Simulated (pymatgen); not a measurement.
# Replacing Pr by Lu in PrOF: what the powder lines tell

PrOF in the trigonal space group R3̄m; a = 4.001 Å and c = 19.903 Å (computed by DFT). Kinematic patterns for neutrons of 1.594 Å, with 50 % of the Pr atoms replaced at random by Lu. Each pattern is scaled to its strongest line.

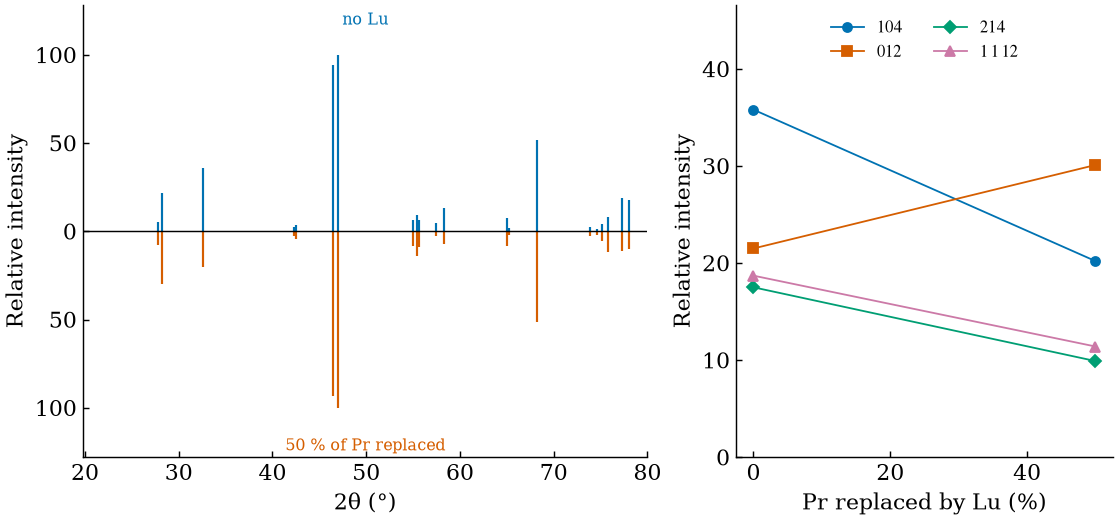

(104) at 32.56° changes most, from 36 % of the strongest line to 20 %. The cell was kept fixed, so the lines stay where they are; in a real solid solution the lattice constants would change too and shift them. The structure is taken as given: this run doesn't tell whether it is the form that the compound takes at room conditions.

Measured cost of the runs behind these results (pymatgen, neutron powder pattern, PrOF): 2 runs, 1.2 to 1.3 s each, on 1 thread of Arm Neoverse V2, shared host.
